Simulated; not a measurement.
# PbS (Galena, Fm-3m) under biaxial strain in the (001) plane

Aim: how do the optical modes of PbS (Galena, Fm-3m) shift and split under this strain?

Calculated with an electronic-structure code; DFT LDA, scalar-relativistic, plane waves, PAW; PAW set soft_1.

The database entry behind the starting cell differs from later determinations by our own check (about 0.1 % short), so it need not match the best structure at ambient conditions.

### 1. The structure

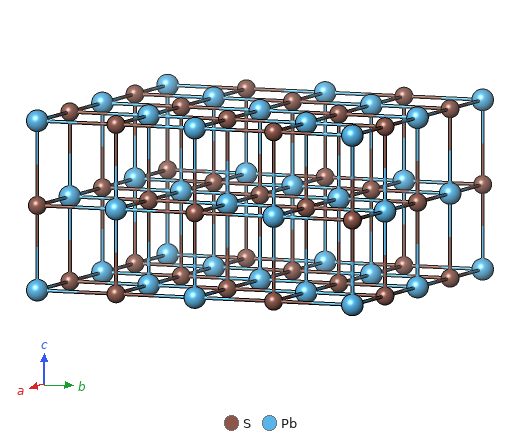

The starting structure, seen slightly off an axis (sulfur brown, lead blue). 2×2×1 cells are drawn. This picture shows the conventional cell, with its axes. Some periodic images of atoms are drawn too.

### 2. Relaxation

The cell and atoms are relaxed, since residual forces and stress would shift the frequencies.

Input file input.yaml:

```yaml
crystal:
  lattice:
    - [0.0, 2.96575, 2.96575]
    - [2.96575, 0.0, 2.96575]
    - [2.96575, 2.96575, 0.0]
  atoms:
    - { symbol: S, position: [0.5, 0.5, 0.5] }
    - { symbol: Pb, position: [0.0, 0.0, 0.0] }
kpoints:
  mp_grid: { grid: [10, 10, 10] }
hamiltonian:
  xc: lda
  pseudopotentials: { kind: paw, paw: { folder: soft_1 }, xc_functional: pbe }
scf:
  occupations: { method: gaussian, width: 0.01 }
output:
  forces: true
  stress: true
  eigenvalues: true
  write_density: true
  write_potential: true
  elf: true
  volumetric_format: npy
relax:
  adjacent_minimum: "off"
  f_tol: 0.005
  max_steps: 80
  cell: { stress_tol: 0.05 }
```

The run is started by

```sh
$ dft run input.yaml --threads 4 --pin off --max-ram 10240MiB --backend cpu --events-out ev --progress --plain --runs-dir out
```

Numbers of over 12 decimals in the logs are rounded to 6 here.

The log of the run:

```text
Engine: dft, x86_64-unknown-linux-gnu
Pseudopotentials: kind: paw
Pseudopotential: S, paw, valence charge 6, recommended cutoff 420 eV (normal), soft_1/S.paw
Pseudopotential: Pb, paw, valence charge 14, recommended cutoff 420 eV (normal), soft_1/Pb.paw
Functional definition: SPW92
  exchange = slater_x
  correlation = pw_c
Crystal: 2 atoms, lattice volume = 52.172 Å³
Basis set: ecut = 420 eV, 965 PW (Γ)
Bands: 14, of which v1, the nominal top of the filled ones, is band 10 counted from 1 (9 counted from 0)
Symmetry: 48 space group operations
Space group: Fm-3m (ITA 225), of the structure as read, at distance tolerance 3.7e-5 Å
k-points: 47 of 1000
Non-local potential: S, projectors of the file, l = 0: 2, l = 1: 2, l = 2: 1
Non-local potential: Pb, projectors of the file, l = 0: 2, l = 1: 2, l = 2: 2, l = 3: 1
PAW form: soft (Blöchl's): semilocal exchange-correlation on the pseudo side does not see the compensation charge
PAW frozen core: S, regenerated for the run's functional, and the local potential with it (the file was generated under x = pbe(κ = 0.804, μ = 0.219515), c = pbe(β = 0.066725))
PAW frozen core: Pb, regenerated for the run's functional, and the local potential with it (the file was generated under x = pbe(κ = 0.804, μ = 0.219515), c = pbe(β = 0.066725))
PAW one-centre angular grid: S, 110 points (default); XC on 64 Gauss nodes
PAW one-centre angular grid: Pb, 590 points (default); XC on 64 Gauss nodes
Initial density: superposition of atomic densities (chi_scale 0.1, normalization cell, long waves kept (reshape's long-wave potential 0.00 eV rms))
Initial wavefunctions: pseudopotential atomic-orbital guess
Functional: x = slater, c = lda
SCF iter   1: F=—  HF=-12474.975595 eV  |F-HF|=—  |Δ(HF+E_count)|=         —  Δρ=2.79e-2  dr2=8.97e-1  ethr=3.10e-3  ⟨swp⟩=7.2  Hψ=4346  notcnv=0
preconditioner: auto → none  [insulator: Δε(μ)=0.628 eV  Ē_g=15.192 eV  σ=0.010 eV  W_gap=1.00  n_scr=14 (ndim 8)  ℏωp=23.0 eV  f_vac=0.000  D(μ)=0.00/eV (n_scr^D=0)  ε∞_Penn≈3.3]
SCF iter   2: F=—  HF=-12474.759611 eV  |F-HF|=—  |Δ(HF+E_count)|=   2.16e-1  Δρ=1.14e-2  dr2=1.31e-1  ethr=3.10e-3  ⟨swp⟩=2.2  Hψ=1220  notcnv=0
SCF iter   3: F=—  HF=-12474.724365 eV  |F-HF|=—  |Δ(HF+E_count)|=   3.52e-2  Δρ=1.66e-3  dr2=1.09e-3  ethr=6.57e-4  ⟨swp⟩=2.7  Hψ=1004  notcnv=0
SCF iter   4: F=—  HF=-12474.724241 eV  |F-HF|=—  |Δ(HF+E_count)|=   1.24e-4  Δρ=4.28e-4  dr2=5.24e-5  ethr=5.46e-6  ⟨swp⟩=2.6  Hψ=1703  notcnv=0
SCF iter   5: F=—  HF=-12474.724226 eV  |F-HF|=—  |Δ(HF+E_count)|=   1.49e-5  Δρ=1.01e-4  dr2=1.64e-6  ethr=2.62e-7  ⟨swp⟩=2.1  Hψ=1057  notcnv=0
SCF iter   6: F=-12474.724226 eV  HF=-12474.724226 eV  |F-HF|=4.01e-8  |Δ(HF+E_count)|=   3.06e-7  Δρ=6.73e-6  dr2=3.89e-8  ethr=5.00e-10  ⟨swp⟩=12.0  Hψ=5507  notcnv=0
SCF 1 converged in 6 iterations: F = -12474.724226 eV  dr2 = 3.89e-8
  Residual-converged pass: ⟨swp⟩=1.0  Hψ=848  notcnv=0  max |occ|·‖R‖ = 6.9e-9 eV (tolerance 1.0e-8 eV)  dr2=3.89e-8  dr2_onsite=5.12e-9  max |Δocc| = 9.6e-71
  greatest PAW one-centre occupation: 0.982 electrons in one spin orbital (limit 2), on the Pb atom at site 1 (counted from 0), in its partial waves of l = 2
relax step   1: F+E_penalty+E_count = -12474.72422607 eV  Δ(F+E_penalty+E_count) = +0.000e0 eV  max|allowed force component| = 4.109e-30 eV/Å  Δτ_max = 0.0000 Å  P = -2.577 GPa  Ω = 52.172 Å³  (6 SCF iters, dr2 threshold 1.00e-7 eV, accepted)
Crystal: 2 atoms, lattice volume = 48.569 Å³
Basis set: ecut = 420 eV, 941 PW (Γ)
Initial density: handed on by an earlier stage of this run
Initial wavefunctions: those handed on with the density
iter 1 solved again at ethr=9.21e-6 eV; its pass at ethr=3.10e-3 eV (dr2=1.84e-3 eV) is discarded
SCF iter   1: F=—  HF=-12474.735925 eV  |F-HF|=—  |Δ(HF+E_count)|=         —  Δρ=1.68e-3  dr2=1.62e-3  ethr=9.21e-6  ⟨swp⟩=3.1  Hψ=5881  notcnv=0
preconditioner: auto → none  [insulator: Δε(μ)=0.029 eV  Ē_g=15.556 eV  σ=0.010 eV  W_gap=0.96  n_scr=14 (ndim 8)  ℏωp=23.8 eV  f_vac=0.000  D(μ)=0.10/eV (n_scr^D=0)  ε∞_Penn≈3.3]
SCF iter   2: F=—  HF=-12474.735616 eV  |F-HF|=—  |Δ(HF+E_count)|=   3.09e-4  Δρ=7.56e-4  dr2=2.88e-4  ethr=8.09e-6  ⟨swp⟩=1.3  Hψ=685  notcnv=0
SCF iter   3: F=—  HF=-12474.735585 eV  |F-HF|=—  |Δ(HF+E_count)|=   3.07e-5  Δρ=1.20e-4  dr2=4.37e-6  ethr=1.44e-6  ⟨swp⟩=2.4  Hψ=867  notcnv=0
SCF iter   4: F=—  HF=-12474.735591 eV  |F-HF|=—  |Δ(HF+E_count)|=   5.89e-6  Δρ=2.47e-5  dr2=1.74e-7  ethr=2.19e-8  ⟨swp⟩=2.0  Hψ=1114  notcnv=0
iter 5 did not close the SCF: its close was put off for the readings that it lacked (scf_convergence_deferred on its scf_iter line)
SCF iter   5: F=-12474.735591 eV  HF=-12474.735591 eV  |F-HF|=8.77e-10  |Δ(HF+E_count)|=   4.35e-8  Δρ=6.44e-6  dr2=7.56e-9  ethr=8.71e-10  ⟨swp⟩=2.0  Hψ=1119  notcnv=0
SCF iter   6: F=-12474.735591 eV  HF=-12474.735591 eV  |F-HF|=1.16e-10  |Δ(HF+E_count)|=  1.06e-10  Δρ=8.51e-7  dr2=2.12e-10  ethr=3.78e-11  ⟨swp⟩=6.4  Hψ=3651  notcnv=0
SCF 2 converged in 6 iterations: F = -12474.735591 eV  dr2 = 2.12e-10
relax step   2: F+E_penalty+E_count = -12474.73559120 eV  Δ(F+E_penalty+E_count) = -1.137e-2 eV  max|allowed force component| = 1.956e-30 eV/Å  Δτ_max = 0.0000 Å  P = +1.836 GPa  Ω = 48.569 Å³  energy of the carried Pulay correction = +7.280e-4 eV  (6 SCF iters, dr2 threshold 2.00e-7 eV, accepted)
Crystal: 2 atoms, lattice volume = 50.006 Å³
iter 1 solved again at ethr=1.64e-6 eV; its pass at ethr=3.10e-3 eV (dr2=3.27e-4 eV) is discarded
SCF iter   1: F=—  HF=-12474.743197 eV  |F-HF|=—  |Δ(HF+E_count)|=         —  Δρ=6.57e-4  dr2=2.36e-4  ethr=1.64e-6  ⟨swp⟩=3.1  Hψ=5608  notcnv=0
preconditioner: auto → none  [insulator: Δε(μ)=0.073 eV  Ē_g=15.441 eV  σ=0.010 eV  W_gap=1.00  n_scr=14 (ndim 8)  ℏωp=23.5 eV  f_vac=0.000  D(μ)=0.00/eV (n_scr^D=0)  ε∞_Penn≈3.3]
SCF iter   2: F=—  HF=-12474.743169 eV  |F-HF|=—  |Δ(HF+E_count)|=   2.77e-5  Δρ=3.12e-4  dr2=4.83e-5  ethr=1.18e-6  ⟨swp⟩=1.0  Hψ=658  notcnv=0
SCF iter   3: F=—  HF=-12474.743166 eV  |F-HF|=—  |Δ(HF+E_count)|=   3.63e-6  Δρ=4.22e-5  dr2=3.83e-7  ethr=2.41e-7  ⟨swp⟩=2.6  Hψ=849  notcnv=0
iter 4 did not close the SCF: its close was put off for the readings that it lacked (scf_convergence_deferred on its scf_iter line)
SCF iter   4: F=-12474.743166 eV  HF=-12474.743166 eV  |F-HF|=2.46e-8  |Δ(HF+E_count)|=   1.22e-7  Δρ=6.60e-6  dr2=2.11e-8  ethr=1.91e-9  ⟨swp⟩=2.1  Hψ=1106  notcnv=0
iter 5 did not close the SCF: its close was put off for the readings that it lacked (scf_convergence_deferred on its scf_iter line)
SCF iter   5: F=-12474.743166 eV  HF=-12474.743166 eV  |F-HF|=7.91e-10  |Δ(HF+E_count)|=   1.16e-8  Δρ=2.22e-6  dr2=1.34e-9  ethr=1.05e-10  ⟨swp⟩=2.0  Hψ=1128  notcnv=0
SCF iter   6: F=-12474.743166 eV  HF=-12474.743166 eV  |F-HF|=1.27e-11  |Δ(HF+E_count)|=  3.77e-10  Δρ=3.42e-7  dr2=3.50e-11  ethr=6.71e-12  ⟨swp⟩=5.8  Hψ=3548  notcnv=0
SCF 3 converged in 6 iterations: F = -12474.743166 eV  dr2 = 3.50e-11
relax step   3: F+E_penalty+E_count = -12474.74316587 eV  Δ(F+E_penalty+E_count) = -7.575e-3 eV  max|allowed force component| = 3.862e-30 eV/Å  Δτ_max = 0.0000 Å  P = -0.065 GPa  Ω = 50.006 Å³  energy of the carried Pulay correction = +4.315e-4 eV  (6 SCF iters, dr2 threshold 2.00e-7 eV, accepted)
[...]
relax step   4: F+E_penalty+E_count = -12474.74318646 eV  Δ(F+E_penalty+E_count) = -2.059e-5 eV  max|allowed force component| = 1.427e-29 eV/Å  Δτ_max = 0.0000 Å  P = +0.001 GPa  Ω = 49.955 Å³  energy of the carried Pulay correction = +4.418e-4 eV  (6 SCF iters, accepted)
Initial wavefunctions: pseudopotential atomic-orbital guess (no wavefunctions were taken with the density)
iter 1 solved again at ethr=3.15e-7 eV; its pass at ethr=3.10e-3 eV (dr2=6.30e-5 eV) is discarded
SCF iter   1: F=—  HF=-12474.742769 eV  |F-HF|=—  |Δ(HF+E_count)|=         —  Δρ=6.70e-5  dr2=3.45e-7  ethr=3.15e-7  ⟨swp⟩=4.2  Hψ=6619  notcnv=0
preconditioner: auto → none  [insulator: Δε(μ)=0.072 eV  Ē_g=15.448 eV  σ=0.010 eV  W_gap=1.00  n_scr=14 (ndim 8)  ℏωp=23.5 eV  f_vac=0.000  D(μ)=0.00/eV (n_scr^D=0)  ε∞_Penn≈3.3]
SCF iter   2: F=—  HF=-12474.742767 eV  |F-HF|=—  |Δ(HF+E_count)|=   2.08e-6  Δρ=3.15e-5  dr2=6.42e-8  ethr=1.72e-9  ⟨swp⟩=2.3  Hψ=1094  notcnv=0
SCF iter   3: F=—  HF=-12474.742767 eV  |F-HF|=—  |Δ(HF+E_count)|=   3.48e-8  Δρ=5.80e-6  dr2=2.29e-9  ethr=3.21e-10  ⟨swp⟩=1.1  Hψ=674  notcnv=0
SCF iter   4: F=—  HF=-12474.742767 eV  |F-HF|=—  |Δ(HF+E_count)|=   1.25e-9  Δρ=3.54e-7  dr2=3.33e-11  ethr=1.14e-11  ⟨swp⟩=2.7  Hψ=1169  notcnv=0
iter 5 did not close the SCF: its close was put off for the readings that it lacked (scf_convergence_deferred on its scf_iter line)
SCF iter   5: F=-12474.742767 eV  HF=-12474.742767 eV  |F-HF|=1.82e-12  |Δ(HF+E_count)|=  1.09e-11  Δρ=5.16e-8  dr2=1.50e-12  ethr=1.00e-12  ⟨swp⟩=1.1  Hψ=669  notcnv=0
SCF iter   6: F=-12474.742767 eV  HF=-12474.742767 eV  |F-HF|=0.00e0  |Δ(HF+E_count)|=  1.82e-12  Δρ=1.83e-8  dr2=2.18e-13  ethr=1.00e-12  ⟨swp⟩=5.0  Hψ=2781  notcnv=0
SCF 5 converged in 6 iterations: F = -12474.742767 eV  dr2 = 2.18e-13
relax step   5: F+E_penalty+E_count = -12474.74276666 eV  Δ(F+E_penalty+E_count) = +4.198e-4 eV  max|allowed force component| = 1.144e-29 eV/Å  Δτ_max = 0.0000 Å  P = -0.003 GPa  Ω = 49.955 Å³  stress off target by 3.25e-3 GPa  SCF on the basis re-selected at this cell (its energy is not comparable with the rows above)  (6 SCF iters)
basis re-selected at this cell: Δ(F+E_penalty+E_count) = +4.198e-4 eV, ΔP = -0.004 GPa vs the last step (what re-selecting the basis moved, of the pressure what is left beyond the Pulay correction that the steps carried, after the strain that the cell walked since its last selection, with what the two solves' SCF thresholds leave and, on support functions, any second-order correction that the steps lacked; it is no m [...]
SCF converged after 6 iterations
Free energy (F): -12474.742767 eV
Harris-Foulkes:  -12474.742767 eV  (|F-HF|=0.00e0)
Internal energy: -12474.742767 eV  (E = F + TS)
E sigma→0 (E₀):  -12474.742767 eV
Fermi energy:    9.020118 eV
--- Per-component energies (eV) ---
  E_band       = -47.221066
  E_kinetic    = 398.735567
  E_local      = -1161.229255  (includes V_loc(G=0)·N_el)
  E_nonlocal   = 344.925863
  E_hartree    = 435.649782
  E_xc         = -293.763586
  E_vxc        = -223.145772  (∫ρ·V_xc dr)
  E_paw        = -10663.723827  (= ΣΔE_a)
  E_vpaw       = -277.807040  (= ΣTr[D̂ρ^β])
  E_aug_tail   = -0.000007  (compensation charges beyond the density's cutoff)
  E_ewald      = -1535.412879
  E_core_change = 0.075574  (= ΣΔE_core)
  E_smearing   = -0.000000  (= −TS)
  E_closure    = 0.000000  (closes the sum)
  Σ components = -12474.742767   (vs F -12474.742767, Δ=0.00e0)
--- Forces (eV/Å), atoms counted from 1 ---
  atom   1  S      0.00000000    -0.00000000     0.00000000
  atom   2  Pb    -0.00000000     0.00000000     0.00000000
  max |Σ_I F_I| component: 1.92e-29 eV/Å
--- Stress (GPa, compression-positive) ---
       -0.003247      -0.000000      -0.000000
       -0.000000      -0.003247       0.000000
       -0.000000       0.000000      -0.003247
  P = ⅓ Tr σ = -0.0032 GPa (-0.032 kbar)
--- Band table (eV; the first three rows and the last of 47) ---
  k-point 0: bands = [... 6 lower, 2.8976, 6.5877, 6.5877, 6.5877, 14.1542, 14.1542, 14.1542, 15.4778]
  k-point 1: bands = [... 6 lower, 2.5500, 6.6178, 6.6178, 6.8512, 13.1976, 13.5552, 13.5552, 15.4597]
  k-point 2: bands = [... 6 lower, 1.7491, 6.7057, 6.7057, 7.4063, 11.7931, 12.5181, 12.5181, 15.4660]
  k-point 46: bands = [... 6 lower, 0.7649, 3.8822, 4.4495, 7.4867, 11.4212, 13.2152, 13.8316, 16.2788]
--- Relaxed structure (4 steps of the walk, 4 accepted, 1 SCFs on fresh bases) ---
  F+E_penalty+E_count = -12474.74276666 eV   max|allowed force component| = 1.144e-29 eV/Å   (the final SCF, on the basis selected at the relaxed cell)
  cell:  # Å, volume = 49.9553 Å³
    - [0, 2.923146, 2.923146]
    - [2.923146, 0, 2.923146]
    - [2.923146, 2.923146, 0]
  atoms:
    - { symbol: S, position: [0.500000, 0.500000, 0.500000] }
    - { symbol: Pb, position: [0, 0, 0] }
```

Wall time 14 s (4 threads of Intel Xeon at 2.50GHz (Skylake/Cascade Lake), shared host); peak memory 0.37 GiB; 23 s of CPU time.

The steps of the relaxation:

| step | energy less that of the first step (eV) | largest force component (eV/Å) | pressure (GPa) | volume (Å³) |
| --- | --- | --- | --- | --- |
| 1 | 0.0000 | 0.0000 | -2.58 | 52.17 |
| 2 | -0.0114 | 0.0000 | 1.84 | 48.57 |
| 3 | -0.0189 | 0.0000 | -0.07 | 50.01 |
| 4 | -0.0190 | 0.0000 | 0.00 | 49.96 |
| 5* | -0.0185 | 0.0000 | 0.00 | 49.96 |

Relaxation steps marked * repeat the geometry before them on a plane-wave basis chosen anew for their cell, so energy and pressure can jump there.

The run keeps the 48 symmetry operations that it works with, so distortions that break them were not tested.

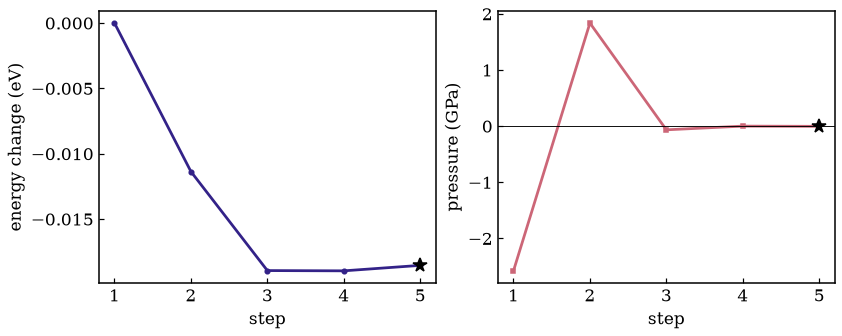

Energy and pressure along the relaxation. Stars mark steps on a basis chosen anew.

| conventional cell, symmetrised | before | after | change |
| --- | --- | --- | --- |
| a (Å) | 5.931 | 5.846 | -1.4 % |
| b (Å) | 5.931 | 5.846 | -1.4 % |
| c (Å) | 5.931 | 5.846 | -1.4 % |
| volume (Å³/atom) | 26.09 | 24.98 | -4.2 % |

The relaxed structure:

```cif
data_structure
_symmetry_space_group_name_H-M 'P 1'
_symmetry_Int_Tables_number 1
_cell_length_a 4.1340
_cell_length_b 4.1340
_cell_length_c 4.1340
_cell_angle_alpha 60.000
_cell_angle_beta 60.000
_cell_angle_gamma 60.000
_cell_volume 49.96
loop_
_atom_site_label
_atom_site_type_symbol
_atom_site_fract_x
_atom_site_fract_y
_atom_site_fract_z
_atom_site_occupancy
S1 S 0.50000 0.50000 0.50000 1
Pb2 Pb 0.00000 0.00000 0.00000 1
```

Numbers from this step:

```yaml
pressure: -0.003247 GPa
volume_per_atom: 24.98 Å³
gap_on_the_k_mesh: 0.07230 eV
```

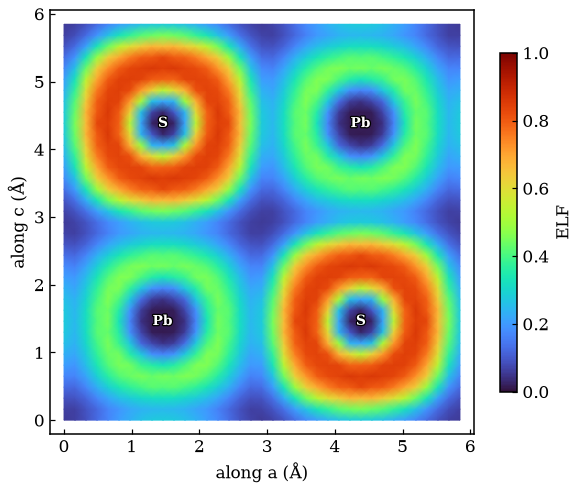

ELF in the ac plane of the conventional cell at fractional y = 0.000, with atoms of S and Pb within 0.2 Å of it. It is the smooth field of the valence electrons, not physical close to the nuclei. The map starts off the cell's origin, so that atoms lie inside it.

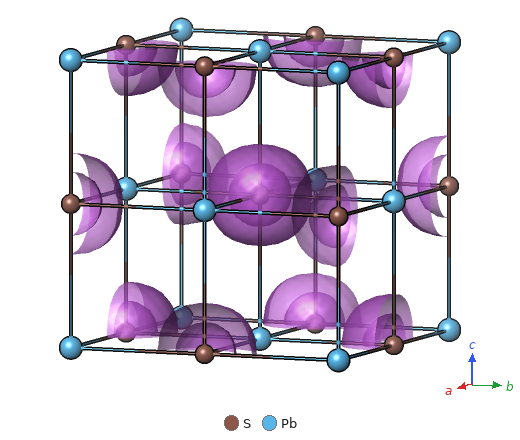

Surface of ELF = 0.78.

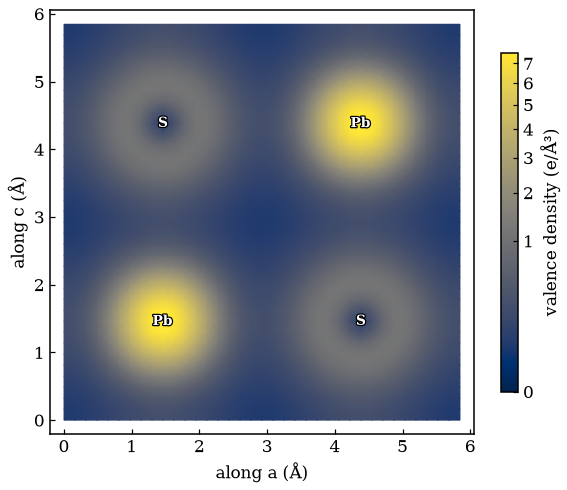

Valence density in the ac plane of the conventional cell at fractional y = 0.000, with atoms of S and Pb within 0.2 Å of it. It is the smooth field of the valence electrons, not physical close to the nuclei. The map starts off the cell's origin, so that atoms lie inside it. The colour scale is stretched toward low values.

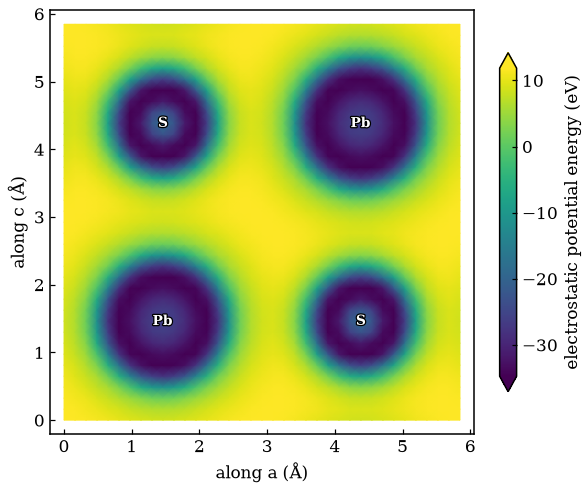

Electrostatic potential energy in the ac plane of the conventional cell at fractional y = 0.000, with atoms of S and Pb within 0.2 Å of it. With pseudopotentials it is smooth inside the atoms' cores, unlike the true potential. The map starts off the cell's origin, so that atoms lie inside it.

In this step the volume went from 26.09 to 24.98 Å³/atom.

### 3. Tight relaxation

Phonons need small forces and stress, so the relaxation is finished with tight tolerances on 12×12×12 k points.

input.yaml, the sections that differ from step 2:

```yaml
crystal:
  lattice:
    - [0.0, 2.9231464799, 2.9231464799]
    - [2.9231464799, 0.0, 2.9231464799]
    - [2.9231464799, 2.9231464799, 0.0]
  atoms:
    - { symbol: S, position: [0.5, 0.5, 0.5] }
    - { symbol: Pb, position: [0.0, 0.0, 0.0] }
kpoints:
  mp_grid: { grid: [12, 12, 12] }
output:
  forces: true
  stress: true
  eigenvalues: true
relax:
  adjacent_minimum: "off"
  f_tol: 0.001
  max_steps: 60
  cell: { stress_tol: 0.01 }
# hamiltonian, scf: as in step 2
```

The log of the run:

```text
[...]
Crystal: 2 atoms, lattice volume = 49.955 Å³
Basis set: ecut = 420 eV, 941 PW (Γ)
Bands: 14, of which v1, the nominal top of the filled ones, is band 10 counted from 1 (9 counted from 0)
Symmetry: 48 space group operations
[...]
k-points: 72 of 1728
[...]
k-point 71: bands = [... 6 lower, 0.7003, 4.1554, 4.1554, 7.8581, 10.9790, 13.5209, 13.5209, 17.0726]
--- Relaxed structure (1 steps of the walk, 1 accepted, 1 SCFs on fresh bases) ---
[...]
cell:  # Å, volume = 49.9553 Å³
    - [0.0, 2.9231464799, 2.9231464799]
    - [2.9231464799, 0.0, 2.9231464799]
    - [2.9231464799, 2.9231464799, 0.0]
  atoms:
    - { symbol: S, position: [0.5, 0.5, 0.5] }
    - { symbol: Pb, position: [0.0, 0.0, 0.0] }
[key lines of the parts left out:]
SCF converged after 9 iterations
Free energy (F): -12474.742618 eV
Fermi energy:    9.020207 eV
P = ⅓ Tr σ = -0.0018 GPa (-0.018 kbar)
```

Wall time 9.3 s (4 threads); peak memory 0.38 GiB.

Little changed from the start: no atom moved by 0.005 Å and no cell edge by 0.1 %.

Numbers from this step:

- pressure: -0.001836 GPa
- gap on the k-mesh: 0.07218 eV

The forces vanish by symmetry and the pressure is -0.002 GPa, within the tolerances set. The cell now holds 24.98 Å³/atom.

(Part 1 of 2 ends here.)

[Logs are printed without paths, hosts, clocks, repeated set-up lines and the standing remarks that a program may print on its own settings, such as how far it seeks lower states.]

[Hosts, paths, dates, database ids (printed as entryN), source tags and the programs' standing remarks are cut or masked in the printed files.]
